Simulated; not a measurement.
# Fe5SiB2 (I4/mcm): magnetic orders compared

Aim: at the geometry relaxed with parallel moments, start Fe5SiB2 (I4/mcm) in several magnetic orders and compare their energies.

Method: DFT r²SCAN, scalar-relativistic, plane waves, PAW.

**1. The structure to begin with**

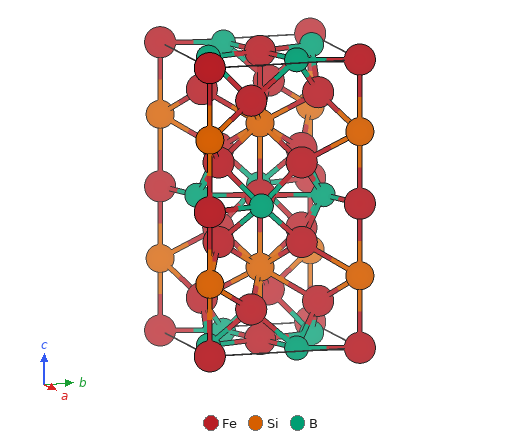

The starting structure, seen slightly off an axis (iron red, silicon orange, boron teal). Atoms on the faces are drawn again on the opposite ones. The cell drawn here is the conventional one.

Coordinates:

```cif
data_structure
_symmetry_space_group_name_H-M 'P 1'
_symmetry_Int_Tables_number 1
_cell_length_a 6.4607
_cell_length_b 6.4607
_cell_length_c 6.4607
_cell_angle_alpha 129.162
_cell_angle_beta 129.162
_cell_angle_gamma 74.749
_cell_volume 157.93
loop_
_atom_site_label
_atom_site_type_symbol
_atom_site_fract_x
_atom_site_fract_y
_atom_site_fract_z
_atom_site_occupancy
Fe1 Fe 0.53019 0.03019 0.83657 1
Fe2 Fe 0.19362 0.69362 0.16343 1
Fe3 Fe 0.03019 0.19362 0.50000 1
Fe4 Fe 0.69362 0.53019 0.50000 1
Fe5 Fe 0.46981 0.96981 0.16343 1
Fe6 Fe 0.80638 0.30638 0.83657 1
Fe7 Fe 0.96981 0.80638 0.50000 1
Fe8 Fe 0.30638 0.46981 0.50000 1
Fe9 Fe 0.50000 0.50000 0.00000 1
Fe10 Fe 0.00000 0.00000 0.00000 1
Si1 Si 0.25000 0.25000 0.00000 1
Si2 Si 0.75000 0.75000 0.00000 1
B1 B 0.88249 0.38249 0.26498 1
B2 B 0.11751 0.61751 0.73502 1
B3 B 0.38249 0.11751 0.50000 1
B4 B 0.61751 0.88249 0.50000 1
```

This cell comes from an earlier session at r²SCAN: 9.871 Å³/atom at 0.06 GPa, on a 10×10×10 mesh.

**2. Ferrimagnetic, in the cell as typed**

Contents of input.yaml:

```yaml
crystal:
  lattice:
    - [-2.7731220504, 2.7731220504, 5.1341772234]
    - [2.7731220504, -2.7731220504, 5.1341772234]
    - [2.7731220504, 2.7731220504, -5.1341772234]
  atoms:
    - { symbol: Fe, position: [0.530193646, 0.030193646, 0.8365714749], spin: 2.5 }
    - { symbol: Fe, position: [0.1936221711, 0.6936221711, 0.1634285251], spin: 2.5 }
    - { symbol: Fe, position: [0.030193646, 0.1936221711, 0.5], spin: -2.5 }
    - { symbol: Fe, position: [0.6936221711, 0.530193646, 0.5], spin: -2.5 }
    - { symbol: Fe, position: [0.469806354, 0.969806354, 0.1634285251], spin: -2.5 }
    - { symbol: Fe, position: [0.8063778289, 0.3063778289, 0.8365714749], spin: -2.5 }
    - { symbol: Fe, position: [0.969806354, 0.8063778289, 0.5], spin: 2.5 }
    - { symbol: Fe, position: [0.3063778289, 0.469806354, 0.5], spin: 2.5 }
    - { symbol: Fe, position: [0.5, 0.5, 0.0], spin: -2.5 }
    - { symbol: Fe, position: [0.0, 0.0, 0.0], spin: -2.5 }
    - { symbol: Si, position: [0.25, 0.25, 0.0] }
    - { symbol: Si, position: [0.75, 0.75, 0.0] }
    - { symbol: B, position: [0.8824883178, 0.3824883178, 0.2649766357] }
    - { symbol: B, position: [0.1175116822, 0.6175116822, 0.7350233643] }
    - { symbol: B, position: [0.3824883178, 0.1175116822, 0.5] }
    - { symbol: B, position: [0.6175116822, 0.8824883178, 0.5] }
basis:
  ecutwfc: 500
  ecutrho_ratio: 4
kpoints:
  mp_grid: { grid: [10, 10, 10] }
hamiltonian:
  xc: r2scan
scf:
  occupations: { method: gaussian, width: 0.05 }
  lower_state_search: "off"
output:
  forces: true
  stress: true
  eigenvalues: true
  populations: true
magnetization:
  spin_polarized: true
```

On the command line:

```
$ dft run input.yaml --threads 4 --pin off --max-ram 10240MiB --backend cpu --events-out ev --progress --plain --runs-dir out
```

Output:

```text
Warning: RAYON_NUM_THREADS=4 ignored (pool sized by the plan → 4); use --threads N
Engine: dft, x86_64-unknown-linux-gnu
Pseudopotentials: kind: paw
Pseudopotential: Fe, paw, valence charge 16, recommended cutoff 500 eV (meta_gga), Fe.paw
Pseudopotential: Si, paw, valence charge 4, recommended cutoff 500 eV (meta_gga), Si.paw
Pseudopotential: B, paw, valence charge 3, recommended cutoff 500 eV (meta_gga), B.paw
Functional definition: r2SCAN
  parameter k0 = 0.174
  parameter k1 = 0.065
  parameter a1 = 4.9479
  exchange = r2scan_x(k0 = k0, k1 = k1, a1 = a1)
  correlation = r2scan_c
Crystal: 16 atoms, lattice volume = 157.932 Å³
Basis set: ecut = 500 eV, 4011 PW (Γ), exchange–correlation on 192×192×192 points (64 copies of the dense FFT grid, shifted against one another)
Bands: 123, of which v1, the nominal top of the filled ones, is band 90 counted from 1 (89 counted from 0)
Symmetry: 8 space group operations
Space group: I-42m (ITA 121), of the structure as read, at distance tolerance 5.4e-5 Å
Magnetic group: BNS 121.327 (UNI 987), of the structure as read, at distance tolerance 5.4e-5 Å
k-points: 102 of 1000 (time reversal used)
Non-local potential: Fe, projectors of the file, l = 0: 3, l = 1: 2, l = 2: 3, l = 3: 1
Non-local potential: Si, projectors of the file, l = 0: 2, l = 1: 2, l = 2: 2
Non-local potential: B, projectors of the file, l = 0: 2, l = 1: 2, l = 2: 1
PAW form: soft (Blöchl's): semilocal exchange-correlation on the pseudo side does not see the compensation charge
PAW frozen core: Fe, regenerated for the run's functional (the file was generated under x = pbe(κ = 0.804, μ = 0.2195149727645171), c = pbe(β = 0.06672455060314922))
PAW frozen core: Si, regenerated for the run's functional (the file was generated under x = pbe(κ = 0.804, μ = 0.2195149727645171), c = pbe(β = 0.06672455060314922))
PAW frozen core: B, regenerated for the run's functional (the file was generated under x = pbe(κ = 0.804, μ = 0.2195149727645171), c = pbe(β = 0.06672455060314922))
PAW one-centre angular grid: Fe, 590 points (default); XC on 160 Gauss nodes
PAW one-centre angular grid: Si, 302 points (default); XC on 160 Gauss nodes
PAW one-centre angular grid: B, 302 points (default); XC on 160 Gauss nodes
Initial density: superposition of atomic densities (chi_scale 0.1, normalization cell)
Starting moments: Σ|m| = 25 μB on 10 of 16 sites
Initial wavefunctions: pseudopotential atomic-orbital guess
Functional: x = r2scan, c = r2scan; τ floored in thin density (d = 2e-4 eV/Å³)
SCF iter   1: F=-46756.496108 eV  HF=-46763.828161 eV  |F-HF|=7.33e0  |Δ(HF+E_count)|=         —  Δρ=4.79e-2 (↑4.50e-2 ↓4.79e-2)  dr2=1.25e1  dr2_τ=3.77e-1  dr2_m=6.50e-1  M=-3.632 μB ∫|m|=22.362 μB  β_m=0.30  ethr=3.10e-3  ⟨swp⟩=6.0  Hψ=92218  notcnv=0  defer=380
preconditioner: auto → Kerker (q_TF=auto, 2.788 Å⁻¹)  [metal: Δε(μ)=0.004 eV  Ē_g=8.221 eV  σ=0.050 eV  W_gap=0.05  n_scr=60 (ndim 8)  ℏωp=29.5 eV  f_vac=0.000  D(μ)=8.39/eV (n_scr^D=68)]
spin=Collinear: Kerker preconditioning applied to the charge; magnetization (m = ρ↑ − ρ↓) channel mixes plain (no charge-response kernel on spin).
SCF iter   2: F=-46762.062482 eV  HF=-46764.632537 eV  |F-HF|=2.57e0  |Δ(HF+E_count)|=   8.04e-1  Δρ=2.94e-2 (↑2.80e-2 ↓2.94e-2)  dr2=4.60e0  dr2_τ=3.12e-2  dr2_m=2.87e-1  M=-3.816 μB ∫|m|=22.397 μB  β_m=0.30  ethr=3.10e-3  ⟨swp⟩=3.2  Hψ=44250  notcnv=0  defer=4900  κ⁻¹=1.0e0(r=1)
SCF iter   3: F=-46758.844216 eV  HF=-46765.116747 eV  |F-HF|=6.27e0  |Δ(HF+E_count)|=   4.84e-1  Δρ=4.14e-2 (↑4.14e-2 ↓2.17e-2)  dr2=7.66e0  dr2_τ=2.42e-2  dr2_m=4.31e-1  M=-3.677 μB ∫|m|=22.566 μB  β_m=0.30  ethr=2.55e-3  ⟨swp⟩=2.7  Hψ=32900  notcnv=0  defer=4923  κ⁻¹=1.6e-1(r=2)
SCF iter   4: F=-46764.501378 eV  HF=-46765.063904 eV  |F-HF|=5.63e-1  |Δ(HF+E_count)|=   5.28e-2  Δρ=1.35e-2 (↑1.34e-2 ↓1.35e-2)  dr2=1.29e0  dr2_τ=7.08e-3  dr2_m=1.18e-1  M=-3.776 μB ∫|m|=22.635 μB  β_m=0.30  ethr=2.55e-3  ⟨swp⟩=2.1  Hψ=26801  notcnv=0  defer=5007  κ⁻¹=7.4e-3(r=3)
SCF iter   5: F=-46765.284030 eV  HF=-46765.206767 eV  |F-HF|=7.73e-2  |Δ(HF+E_count)|=   1.43e-1  Δρ=1.19e-2 (↑8.66e-3 ↓1.19e-2)  dr2=2.71e-1  dr2_τ=5.13e-3  dr2_m=9.42e-2  M=-3.993 μB ∫|m|=22.628 μB  β_m=0.30  ethr=7.19e-4  ⟨swp⟩=3.3  Hψ=35864  notcnv=0  defer=5095  κ⁻¹=6.4e-3(r=4)
SCF iter   6: F=-46765.465286 eV  HF=-46765.366896 eV  |F-HF|=9.84e-2  |Δ(HF+E_count)|=   1.60e-1  Δρ=7.85e-3 (↑7.52e-3 ↓7.85e-3)  dr2=8.01e-2  dr2_τ=2.45e-3  dr2_m=6.39e-2  M=-3.956 μB ∫|m|=22.693 μB  β_m=0.30  ethr=1.51e-4  ⟨swp⟩=2.8  Hψ=33409  notcnv=0  defer=5125  κ⁻¹=1.1e-4(r=5)
SCF iter   7: F=-46765.462997 eV  HF=-46765.419922 eV  |F-HF|=4.31e-2  |Δ(HF+E_count)|=   5.30e-2  Δρ=6.61e-3 (↑6.61e-3 ↓5.87e-3)  dr2=6.45e-2  dr2_τ=1.11e-3  dr2_m=4.34e-2  M=-4.011 μB ∫|m|=22.801 μB  β_m=0.30  ethr=4.45e-5  ⟨swp⟩=2.4  Hψ=33918  notcnv=0  defer=5138  κ⁻¹=1.3e-5(r=6)
SCF iter   8: F=-46765.536588 eV  HF=-46765.473429 eV  |F-HF|=6.32e-2  |Δ(HF+E_count)|=   5.35e-2  Δρ=5.72e-3 (↑5.72e-3 ↓4.29e-3)  dr2=9.43e-3  dr2_τ=6.90e-4  dr2_m=3.45e-2  M=-4.056 μB ∫|m|=22.862 μB  β_m=0.30  ethr=3.58e-5  ⟨swp⟩=2.1  Hψ=28230  notcnv=0  defer=5149  κ⁻¹=7.6e-6(r=7)
SCF iter   9: F=-46765.555164 eV  HF=-46765.514634 eV  |F-HF|=4.05e-2  |Δ(HF+E_count)|=   4.12e-2  Δρ=4.49e-3 (↑4.49e-3 ↓3.79e-3)  dr2=2.52e-3  dr2_τ=4.34e-4  dr2_m=2.43e-2  M=-4.095 μB ∫|m|=22.913 μB  β_m=0.30  ethr=5.24e-6  ⟨swp⟩=2.2  Hψ=40783  notcnv=0  defer=5149  κ⁻¹=7.1e-7(r=8)
SCF iter  10: F=-46765.565783 eV  HF=-46765.537243 eV  |F-HF|=2.85e-2  |Δ(HF+E_count)|=   2.26e-2  Δρ=3.59e-3 (↑3.59e-3 ↓3.54e-3)  dr2=7.46e-4  dr2_τ=3.10e-4  dr2_m=1.81e-2  M=-4.136 μB ∫|m|=22.947 μB  β_m=0.30  ethr=1.40e-6  ⟨swp⟩=2.0  Hψ=38997  notcnv=0  defer=5149  κ⁻¹=1.8e-6(r=8)
[... 6 lines left out ...]
spin-set hold released at iteration 15 (site moments' squared step at or under half its running peak, from the soft ceiling on): the magnetisation degrees of freedom join the quasi-Newton model from the next iteration; the mixer history was flushed
[... 3 lines left out ...]
SCF iter  19: F=-46765.593046 eV  HF=-46765.590061 eV  |F-HF|=2.98e-3  |Δ(HF+E_count)|=   1.54e-3  Δρ=7.49e-4 (↑7.49e-4 ↓5.39e-4)  dr2=1.01e-3  dr2_τ=5.19e-6  dr2_m=1.15e-4  M=-4.356 μB ∫|m|=23.089 μB  β_m=1.20  ethr=4.14e-7  ⟨swp⟩=2.0  Hψ=27534  notcnv=0  defer=5144  κ⁻¹=3.6e-4(r=4)
SCF iter  20: F=-46765.596214 eV  HF=-46765.595712 eV  |F-HF|=5.02e-4  |Δ(HF+E_count)|=   5.65e-3  Δρ=2.32e-4 (↑2.32e-4 ↓2.28e-4)  dr2=1.32e-4  dr2_τ=1.89e-6  dr2_m=1.11e-5  M=-4.461 μB ∫|m|=23.086 μB  β_m=1.20  ethr=4.14e-7  ⟨swp⟩=2.6  Hψ=43191  notcnv=0  defer=5141  κ⁻¹=1.1e-4(r=5)
SCF iter  21: F=-46765.596256 eV  HF=-46765.595743 eV  |F-HF|=5.13e-4  |Δ(HF+E_count)|=   3.07e-5  Δρ=1.45e-4 (↑1.45e-4 ↓1.42e-4)  dr2=5.19e-5  dr2_τ=1.08e-6  dr2_m=1.61e-6  M=-4.476 μB ∫|m|=23.076 μB  β_m=1.20  ethr=7.32e-8  ⟨swp⟩=2.1  Hψ=41337  notcnv=0  defer=5119  κ⁻¹=1.0e-4(r=6)
SCF iter  22: F=-46765.596377 eV  HF=-46765.596301 eV  |F-HF|=7.60e-5  |Δ(HF+E_count)|=   5.59e-4  Δρ=8.31e-5 (↑8.31e-5 ↓7.10e-5)  dr2=2.05e-5  dr2_τ=2.38e-7  dr2_m=2.08e-6  M=-4.469 μB ∫|m|=23.066 μB  β_m=1.20  ethr=2.88e-8  ⟨swp⟩=2.0  Hψ=41380  notcnv=0  defer=5136  κ⁻¹=9.7e-5(r=7)
SCF iter  23: F=-46765.596400 eV  HF=-46765.596400 eV  |F-HF|=3.10e-7  |Δ(HF+E_count)|=   9.87e-5  Δρ=6.44e-5 (↑6.44e-5 ↓5.22e-5)  dr2=1.30e-5  dr2_τ=1.07e-7  dr2_m=5.40e-7  M=-4.464 μB ∫|m|=23.059 μB  β_m=1.20  ethr=1.14e-8  ⟨swp⟩=2.0  Hψ=38427  notcnv=0  defer=5136  κ⁻¹=3.5e-5(r=8)
SCF iter  24: F=-46765.596409 eV  HF=-46765.596407 eV  |F-HF|=1.69e-6  |Δ(HF+E_count)|=   7.15e-6  Δρ=3.20e-5 (↑3.13e-5 ↓3.20e-5)  dr2=3.54e-6  dr2_τ=2.54e-8  dr2_m=1.00e-7  M=-4.463 μB ∫|m|=23.056 μB  β_m=1.20  ethr=7.24e-9  ⟨swp⟩=2.0  Hψ=28756  notcnv=0  defer=5136  κ⁻¹=4.8e-5(r=8)
SCF iter  25: F=-46765.596411 eV  HF=-46765.596408 eV  |F-HF|=2.54e-6  |Δ(HF+E_count)|=   1.09e-6  Δρ=1.61e-5 (↑1.61e-5 ↓1.28e-5)  dr2=6.76e-7  dr2_τ=7.45e-9  dr2_m=4.53e-8  M=-4.461 μB ∫|m|=23.054 μB  β_m=1.20  ethr=1.97e-9  ⟨swp⟩=2.0  Hψ=38019  notcnv=0  defer=5136  κ⁻¹=5.2e-5(r=8)
SCF iter  26: F=-46765.596412 eV  HF=-46765.596412 eV  |F-HF|=6.59e-7  |Δ(HF+E_count)|=   3.28e-6  Δρ=8.89e-6 (↑8.89e-6 ↓8.31e-6)  dr2=1.29e-7  dr2_τ=3.62e-9  dr2_m=6.90e-9  M=-4.462 μB ∫|m|=23.054 μB  β_m=1.20  ethr=3.76e-10  ⟨swp⟩=2.0  Hψ=37954  notcnv=0  defer=5136  κ⁻¹=6.7e-5(r=8)
SCF iter  27: F=-46765.596413 eV  HF=-46765.596412 eV  |F-HF|=2.49e-7  |Δ(HF+E_count)|=   5.58e-7  Δρ=5.95e-6 (↑5.95e-6 ↓4.68e-6)  dr2=4.15e-8  dr2_τ=7.12e-10  dr2_m=7.14e-9  M=-4.462 μB ∫|m|=23.054 μB  β_m=1.20  ethr=5.56e-11  ⟨swp⟩=10.8  Hψ=134055  notcnv=0  κ⁻¹=1.3e-5(r=8)
SCF iter  28: F=-46765.596413 eV  HF=-46765.596413 eV  |F-HF|=3.75e-8  |Δ(HF+E_count)|=   3.30e-7  Δρ=5.33e-6 (↑5.33e-6 ↓3.38e-6)  dr2=9.17e-8  dr2_τ=3.52e-10  dr2_m=8.03e-9  M=-4.463 μB ∫|m|=23.054 μB  ethr=2.31e-11  ⟨swp⟩=5.0  Hψ=97943  notcnv=0
SCF 1 converged in 28 iterations: F = -46765.596413 eV  dr2 = 9.17e-8
this state was not tested for a lower state beside it, because the mixer in use, unlike msr1, does not test its closes by its own steps (another_mixer; see scf.mixing.algorithm and scf.lower_state_search)
SCF converged after 28 iterations
Magnetization: -4.4627 μB (87.7687 up, 92.2313 down)
Absolute magnetization: 23.0608 μB (∫|ρ↑−ρ↓|, with the PAW one-centre terms)
Spin contamination: 8.0131 ħ² per cell (⟨S²⟩ above its minimum at these occupations)
Per-site moments (μB) at R_I (Å): [(2.0283324906533218, 0.8849556463453849), (2.0283324906533227, 0.884955646345385), (-2.152985631568774, 0.884955646345385), (-2.152985631568776, 0.8849556463453855), (-2.152985631568775, 0.884955646345385), (-2.1529856315687743, 0.8849556463453849), (2.028332490653319, 0.884955646345385), (2.028332490653321, 0.884955646345385), (-2.100987481174477, 0.9154342459254733), (-2.1009874811744766, 0.9154342459254732), (0.013801234215153278, 0.9740897770869646), (0.013801234215153398, 0.9740897770869646), (0.025691705359881606, 0.7604120132736278), (0.025691705359881824, 0.7604120132736278), (0.02569170535988159, 0.7604120132736274), (0.025691705359881713, 0.7604120132736274)]
Free energy (F): -46765.596413 eV
Harris-Foulkes:  -46765.596413 eV  (|F-HF|=3.75e-8)
Internal energy: -46765.585413 eV  (E = F + TS)
E sigma→0 (E₀):  -46765.590913 eV
Entropy (-TS):   -0.011000 eV (-0.687 meV/atom)
Fermi energy:    17.595232 eV
--- Per-component energies (eV) ---
  E_band       = -2363.708699
  E_kinetic    = 3801.105879
  E_local      = -23450.505020  (includes V_loc(G=0)·N_el)
  E_nonlocal   = 2299.181938
  E_hartree    = 10011.809970
  E_xc         = -1372.855643
  E_vxc        = -1964.207632  (∫ρ·V_xc dr)
  E_paw        = -15134.459612  (= ΣΔE_a)
  E_vpaw       = -3206.972963  (= ΣTr[D̂ρ^β])
  E_aug_tail   = 0.002653  (compensation charges beyond the density's cutoff)
  E_vtau       = 134.073621  (kinetic-family band-sum trace: ∫τ·v_τ [+ j·A + Jᵃ·Aᵃ] dr)
  E_ewald      = -22916.744194
  E_core_change = -3.121383  (= ΣΔE_core)
  E_smearing   = -0.011000  (= −TS)
  E_closure    = 0.000000  (closes the sum)
  Σ components = -46765.596413   (vs F -46765.596413, Δ=0.00e0)
--- Forces (eV/Å), atoms counted from 1 ---
  atom   1  Fe    -0.16963041    -0.16963041     0.42768700
  atom   2  Fe     0.16963041     0.16963041     0.42768700
  atom   3  Fe     0.05078224    -0.05078224     1.10822947
  atom   4  Fe    -0.05078224     0.05078224     1.10822947
  atom   5  Fe     0.05078224     0.05078224    -1.10822947
  atom   6  Fe    -0.05078224    -0.05078224    -1.10822947
  atom   7  Fe    -0.16963041     0.16963041    -0.42768700
  atom   8  Fe     0.16963041    -0.16963041    -0.42768700
  atom   9  Fe     0.00000000    -0.00000000    -0.00000000
  atom  10  Fe     0.00000000     0.00000000     0.00000000
  atom  11  Si    -0.00000000     0.00000000     0.00000000
  atom  12  Si     0.00000000     0.00000000    -0.00000000
  atom  13  B     -0.21586437    -0.21586437     0.00902921
  atom  14  B      0.21586437     0.21586437     0.00902921
  atom  15  B      0.21586437    -0.21586437    -0.00902921
  atom  16  B     -0.21586437     0.21586437    -0.00902921
  max |Σ_I F_I| component: 1.13e-16 eV/Å
--- Stress (GPa, compression-positive) ---
       -0.651541      -0.000000       0.000000
       -0.000000      -0.651541       0.000000
        0.000000       0.000000      -2.221231
  P = ⅓ Tr σ = -1.1748 GPa (-11.748 kbar)
--- Band table (eV; the first three rows and the last of 204) ---
  k-point 0 ↑: bands = ["-74.4669", "-74.4639", "-74.4584", "-74.4584", "-71.4643", "-71.4607", "-71.3211", "-71.3208", "-71.3146", "-71.3146", "-39.2294", "-39.2294", "-39.2272", "-39.2154", "-39.1983", "-39.1982", "-39.1781", "-39.1625", "-39.1625", "-39.1483", "-39.1206", "-39.1206", "-36.2556", "-36.2556", "-36.2556", "-36.2420", "-36.2420", "-36.2174", "-36.1897", "-36.1853", "-36.1265", "-36.1265", "-36.0747", "-36.0401", "-36.0401", "-36.0277", "-35.9958", "-35.9445", "-35.9127", "-35.9127", "4.3253", "6.9728", "8.0659", "8.4696", "9.6880", "9.6880", "10.1935", "11.0080", "11.3201", "11.3201", "11.8325", "12.0834", "12.5041", "12.5041", "13.1164", "13.2852", "13.2852", "13.3867", "13.7665", "13.8546", "13.8597", "13.8597", "13.8620", "13.9371", "14.0834", "14.0834", "14.1309", "14.4459", "14.4891", "14.4891", "14.7399", "15.1346", "15.2837", "15.4074", "15.4074", "15.6245", "15.8776", "16.1676", "16.4033", "16.4033", "16.4297", "16.5430", "16.5430", "16.8342", "16.8472", "16.8472", "17.3159", "17.6077", "17.6077", "17.6131", "18.1666", "18.3176", "18.3247", "18.3555", "18.3555", "18.4972", "18.8419", "19.0833", "19.1103", "19.2753", "19.2753", "19.4267", "19.4267", "19.5410", "20.8153", "21.8141", "22.0241", "22.0241", "22.7001", "22.7180", "22.7180", "23.4923", "24.1089", "24.4524", "24.8315", "25.7228", "25.7228", "26.2439", "26.6438", "26.6533", "26.6533", "27.2498", "27.2686"]
[... 3 lines left out ...]
--- Löwdin populations: 16 sites ---
  site symbol       q [e]    m [muB]
     0     Fe     15.4090     2.1287
     1     Fe     15.4090     2.1287
     2     Fe     15.4090    -2.2352
     3     Fe     15.4090    -2.2352
     4     Fe     15.4090    -2.2352
     5     Fe     15.4090    -2.2352
     6     Fe     15.4090     2.1287
     7     Fe     15.4090     2.1287
     8     Fe     15.3880    -2.1707
     9     Fe     15.3880    -2.1707
    10     Si      4.4945     0.0364
    11     Si      4.4945     0.0364
    12      B      3.8422     0.0463
    13      B      3.8422     0.0463
    14      B      3.8422     0.0463
    15      B      3.8422     0.0463
  spilling = 0.008857 (of n_electrons = 180.000000)
```

Wall time 7.7 min (4 threads of Intel Xeon Platinum 8488C (Sapphire Rapids), shared host); peak memory 3.8 GiB.

This gives: volume 9.871 Å³/atom, pressure -1.17 GPa, metallic, moments in the atoms' spheres Fe 2.03, -2.15, -2.10 μB.

In this order, neighbours among magnetic atoms: 2.4 of 4.8 parallel, 1.6 of 5.6 parallel (shell by shell, nearest first).

(Continued in part 2 of 3.)
